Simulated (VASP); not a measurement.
# A VASP study of Co2Si (LDA): structure first, properties next, part 7 of 8

Wanted: the relaxed cell of Co2Si and its properties. The start is a cell from a database of measured crystal structures.

VASP 6.6.1; LDA, spin-polarised from a ferromagnetic start; plane waves and PAW (Co, Si).

So far. Step 11 (Volume scan with LDA, volume scale 1.02): The pressure falls from 0.33 to -5.02 GPa, so it vanishes between these two volumes.

## Step 12: Volume scan with LDA, volume scale 1.04

Input file INCAR:

```
SYSTEM = Co2Si
PREC = Accurate
ENCUT = 400
EDIFF = 1E-06
NELM = 100
ISMEAR = 1
SIGMA = 0.2
LREAL = .FALSE.
ALGO = Normal
GGA = CA
NBANDS = 72
ISPIN = 2
MAGMOM = 2 2 2 2 2 2 2 2 0 0 0 0
LASPH = .TRUE.
LMAXMIX = 4
LORBIT = 11
LWAVE = .FALSE.
LCHARG = .FALSE.
KPAR = 8
ISIF = 2
```

Input file POSCAR:

```
Co2Si
1.0
    4.8212181500      0.0000000000      0.0000000000
    0.0000000000      3.6818354081      0.0000000000
    0.0000000000      0.0000000000      6.9992754308
Co Si
8 4
Direct
    0.9612816497      0.7500000000      0.2190710225
    0.0387183503      0.2500000000      0.7809289775
    0.5387183503      0.2500000000      0.7190710225
    0.4612816497      0.7500000000      0.2809289775
    0.8269580259      0.7500000000      0.5652619719
    0.1730419741      0.2500000000      0.4347380281
    0.6730419741      0.2500000000      0.0652619719
    0.3269580259      0.7500000000      0.9347380281
    0.3003515370      0.7500000000      0.6051071755
    0.6996484630      0.2500000000      0.3948928245
    0.1996484630      0.2500000000      0.1051071755
    0.8003515370      0.7500000000      0.8948928245
```

Input file KPOINTS:

```
Automatic mesh
0
Gamma
6 7 4
0 0 0
```

PAW data sets: Co and Si (LDA family, release 64).

Run with:

```console
$ mpirun -np 8 vasp_std
```

What it wrote:

```text
[... set-up lines as in an earlier step ...]
 entering main loop
       N       E                     dE             d eps       ncg     rms          rms(c)
DAV:   1     0.618706817944E+03    0.61871E+03   -0.29218E+04 13824   0.126E+03
DAV:   2    -0.369632376664E+02   -0.65567E+03   -0.60643E+03 13824   0.313E+02
DAV:   3    -0.103674722809E+03   -0.66711E+02   -0.58154E+02 14744   0.120E+02
DAV:   4    -0.106245918416E+03   -0.25712E+01   -0.25429E+01 16192   0.254E+01
[...]
DAV:  22    -0.959986948781E+02   -0.51142E-05   -0.46109E-05 19144   0.544E-02    0.512E-03
DAV:  23    -0.959986964323E+02   -0.15542E-05   -0.14442E-05 17760   0.241E-02    0.350E-03
DAV:  24    -0.959986966454E+02   -0.21306E-06   -0.12502E-06  8088   0.653E-03
   1 F= -.95998697E+02 E0= -.95996149E+02  d E =-.764179E-02  mag=     0.5984
```

The job ended after 79 s (8 MPI ranks of AMD EPYC 9R45, shared host; peak memory 3.7 GiB).

Parts of OUTCAR (step 12):

```text
  Total       -7.2304744     -7.9489337     -7.5957610      0.0000000      0.0000000      0.0000000
  in kB      -93.2401871   -102.5050399    -97.9507206      0.0000000      0.0000000      0.0000000
  external PRESSURE =     -97.8986492 kB  Pullay stress =       0.0000000 kB

 POSITION                                       TOTAL-FORCE (eV/Angst)
 -----------------------------------------------------------------------------------
      4.63455      2.76138      1.53334         0.025665      0.000000     -0.058410
      0.18667      0.92046      5.46594        -0.025665      0.000000      0.058410
      2.59728      0.92046      5.03298        -0.025665      0.000000     -0.058410
      2.22394      2.76138      1.96630         0.025665     -0.000000      0.058410
      3.98695      2.76138      3.95642         0.011555     -0.000000     -0.008282
      0.83427      0.92046      3.04285        -0.011555     -0.000000      0.008282
      3.24488      0.92046      0.45679        -0.011555     -0.000000     -0.008282
      1.57634      2.76138      6.54249         0.011555     -0.000000      0.008282
      1.44806      2.76138      4.23531        -0.050875     -0.000000      0.006601
      3.37316      0.92046      2.76396         0.050875     -0.000000     -0.006601
      0.96255      0.92046      0.73567         0.050875     -0.000000      0.006601
      3.85867      2.76138      6.26360        -0.050875      0.000000     -0.006601
 -----------------------------------------------------------------------------------
    total drift:                                0.000000      0.000000     -0.000000

  FREE ENERGIE OF THE ION-ELECTRON SYSTEM (eV)
  ---------------------------------------------------
  free  energy   TOTEN  =       -95.9986966454 eV

  energy  without entropy=      -95.9910548555  energy(sigma->0) =      -95.99614938

 magnetization (x)
# of ion       s       p       d       tot
------------------------------------------
    1       -0.000  -0.001   0.101   0.100
    2       -0.000  -0.001   0.101   0.100
    3       -0.000  -0.001   0.101   0.100
    4       -0.000  -0.001   0.101   0.100
    5       -0.001  -0.002   0.062   0.059
    6       -0.001  -0.002   0.062   0.059
    7       -0.001  -0.002   0.062   0.059
    8       -0.001  -0.002   0.062   0.059
    9       -0.001  -0.003   0.000  -0.004
   10       -0.001  -0.003   0.000  -0.004
   11       -0.001  -0.003   0.000  -0.004
   12       -0.001  -0.003   0.000  -0.004
--------------------------------------------------
tot         -0.006  -0.027   0.653   0.619

[... 1 part as in an earlier step ...]

[... 2 further parts left out ...]
[key lines of the parts left out:]
E-fermi :  11.8129
```

Spin moment in the PAW sphere by atom:

```tsv
atom	spin moment in the PAW sphere (μB)
Co1	0.100
Co2	0.100
Co3	0.100
Co4	0.100
Co5	0.059
Co6	0.059
Co7	0.059
Co8	0.059
Si9	-0.004
Si10	-0.004
Si11	-0.004
Si12	-0.004
```

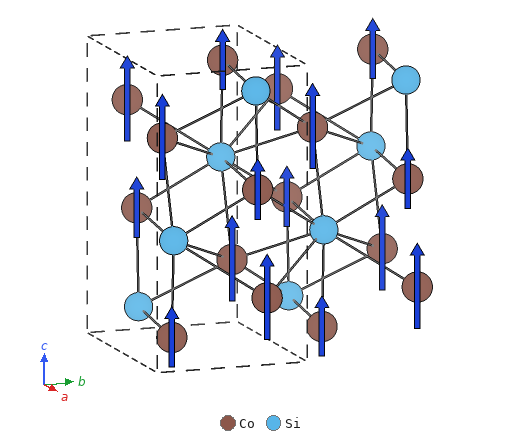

Spin moment in the PAW sphere as arrows, the longest 0.1 μB. Up and down stand for the sign. Arrows give size and sign along the axis of quantisation, drawn up and down the page. 1×2×1 cells are drawn.

The pressure falls from -5.02 to -9.79 GPa.

## Step 13: Volume scan with LDA, volume scale 1.06

A prediction first. A parabola through the 6 pressures of evenly scaled cells so far, P = 0.31 -283.4 t +671 t² GPa with t = ln(V/V₁) and V₁ the volume at scale 1, gives -13.93 GPa at t = +0.0583.

INCAR is that of step 12.

POSCAR, as its differences from that of step 12:

```diff
@@ -2,5 +2,5 @@
 1.0
-    4.8212181500      0.0000000000      0.0000000000
-    0.0000000000      3.6818354081      0.0000000000
-    0.0000000000      0.0000000000      6.9992754308
+    4.8519273738      0.0000000000      0.0000000000
+    0.0000000000      3.7052872213      0.0000000000
+    0.0000000000      0.0000000000      7.0438580050
 Co Si
```

KPOINTS is that of step 12.

Run with:

```console
$ mpirun -np 8 vasp_std
```

What it wrote:

```text
[... set-up lines as in an earlier step ...]
 entering main loop
       N       E                     dE             d eps       ncg     rms          rms(c)
DAV:   1     0.614114247466E+03    0.61411E+03   -0.29299E+04 13824   0.126E+03
DAV:   2    -0.379816626562E+02   -0.65210E+03   -0.60341E+03 13824   0.312E+02
DAV:   3    -0.103627769569E+03   -0.65646E+02   -0.57205E+02 14752   0.119E+02
DAV:   4    -0.106135780664E+03   -0.25080E+01   -0.24805E+01 16208   0.249E+01
[...]
DAV:  21    -0.958273583166E+02   -0.41571E-05   -0.10677E-05 14752   0.332E-02    0.608E-03
DAV:  22    -0.958273594937E+02   -0.11771E-05   -0.10286E-05 15136   0.229E-02    0.261E-03
DAV:  23    -0.958273596781E+02   -0.18431E-06   -0.20893E-06  9568   0.918E-03
   1 F= -.95827360E+02 E0= -.95827071E+02  d E =-.865030E-03  mag=     0.8694
```

It took 87 s on 8 MPI ranks; peak memory 3.8 GiB; 11 min of CPU time.

OUTCAR, selected parts (step 13):

```text
  Total      -10.5682973    -11.6349899    -11.1252300     -0.0000000      0.0000000      0.0000000
  in kB     -133.7115247   -147.2074641   -140.7579130     -0.0000000      0.0000000      0.0000000
  external PRESSURE =    -140.5589673 kB  Pullay stress =       0.0000000 kB

 POSITION                                       TOTAL-FORCE (eV/Angst)
 -----------------------------------------------------------------------------------
      4.66407      2.77897      1.54311         0.038664     -0.000000     -0.085869
      0.18786      0.92632      5.50075        -0.038664     -0.000000      0.085869
      2.61382      0.92632      5.06503        -0.038664     -0.000000     -0.085869
      2.23811      2.77897      1.97882         0.038664     -0.000000      0.085869
      4.01234      2.77897      3.98163         0.016456     -0.000000     -0.011818
      0.83959      0.92632      3.06223        -0.016456      0.000000      0.011818
      3.26555      0.92632      0.45970        -0.016456     -0.000000     -0.011818
      1.58638      2.77897      6.58416         0.016456     -0.000000      0.011818
      1.45728      2.77897      4.26229        -0.077528      0.000000      0.009807
      3.39464      0.92632      2.78157         0.077528     -0.000000     -0.009807
      0.96868      0.92632      0.74036         0.077528      0.000000      0.009807
      3.88325      2.77897      6.30350        -0.077528     -0.000000     -0.009807
 -----------------------------------------------------------------------------------
    total drift:                                0.000000      0.000000      0.000000

  FREE ENERGIE OF THE ION-ELECTRON SYSTEM (eV)
  ---------------------------------------------------
  free  energy   TOTEN  =       -95.8273596781 eV

  energy  without entropy=      -95.8264946479  energy(sigma->0) =      -95.82707133

 magnetization (x)
# of ion       s       p       d       tot
------------------------------------------
    1       -0.000  -0.002   0.148   0.146
    2       -0.000  -0.002   0.148   0.146
    3       -0.000  -0.002   0.148   0.146
    4       -0.000  -0.002   0.148   0.146
    5       -0.001  -0.003   0.090   0.086
    6       -0.001  -0.003   0.090   0.086
    7       -0.001  -0.003   0.090   0.086
    8       -0.001  -0.003   0.090   0.086
    9       -0.001  -0.005   0.000  -0.006
   10       -0.001  -0.005   0.000  -0.006
   11       -0.001  -0.005   0.000  -0.006
   12       -0.001  -0.005   0.000  -0.006
--------------------------------------------------
tot         -0.009  -0.039   0.951   0.902

[... 1 part as in an earlier step ...]

[... 2 further parts left out ...]
[key lines of the parts left out:]
E-fermi :  11.5114
```

The pressure falls from -9.79 to -14.06 GPa. The parabola predicted -13.93 GPa, +0.13 GPa off.

## Step 14: Comparing the runs

Times are for 8 MPI ranks of AMD EPYC 9R45, shared host. The runs compared:

```tsv
no.	volume scale	energy above the lowest point (meV/atom)	pressure (GPa)	time	memory (GiB)
1	0.94	38.68	20.44	75 s	3.5
2	0.96	17.3	12.98	79 s	3.6
3	0.98	4.71	6.299	78 s	3.6
4	1	0	0.3289	85 s	3.7
5	1.02	2.33	-5.018	92 s	3.7
6	1.04	10.82	-9.790	79 s	3.7
7	1.06	24.91	-14.06	87 s	3.8
```

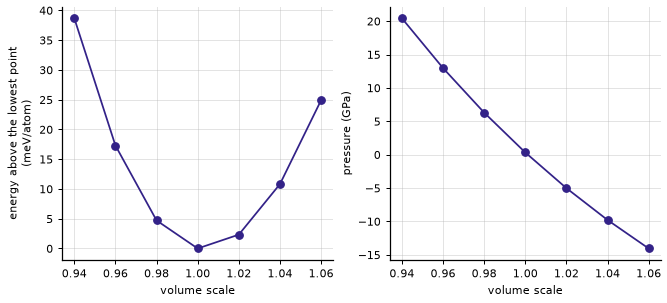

The series as plots.

## Step 15: Fit for LDA

This step: Birch-Murnaghan fit, LDA; plane waves and PAW (VASP 6.6.1).

This step runs nothing: it gathers the runs above.

This step gave:

- pressure derivative of the bulk modulus: 4.807
- r.m.s. error of the fit: 1.31e-5 eV/atom
- minimum inside the sampled range: yes
- bulk modulus: 277.2 GPa
- equilibrium volume of the fit: 9.986 Å³/atom

Table of energy above the fitted minimum by volume:

```tsv
volume (Å³/atom)	energy above the fitted minimum (eV/atom)
9.358	0.0387
9.557	0.0174
9.756	0.00478
9.955	7.1e-5
10.155	0.00240
10.354	0.0109
10.553	0.0250
```

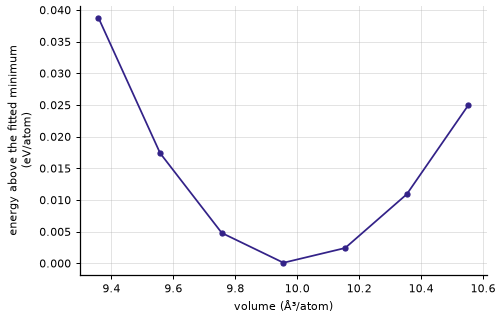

Energy above the fitted minimum, plotted against volume.

The fitted volume lies +0.31 % from the relaxed one. At a finite cutoff and mesh the minimum of the energy and the zero of the stress don't quite coincide, and the relaxation stops at a threshold. The atoms bear forces along the scan, since they were held; freeing them would lower the modulus. The moment of the cell changes from 0.00 to 0.87 μB along the scan, so one smooth curve joins unlike magnetic states and the fitted constants suffer.

(Continued in part 8 of 8.)

[Lines on the potential files, build, host, timing and source positions are cut from VASP's logs without a mark.]

[Logs are printed without paths, hosts, clocks, repeated set-up lines and the standing remarks that a program may print on its own settings, such as how far it seeks lower states.]

[Hosts, paths, dates, database ids (printed as entryN), source tags and the programs' standing remarks are cut or masked in the printed files.]

[A measured line is paired with the nearest computed mode of its activity, which favours agreement.]

[In band tables of VASP the shares of atoms and orbitals are scaled to a sum of 1 inside the atoms' spheres.]
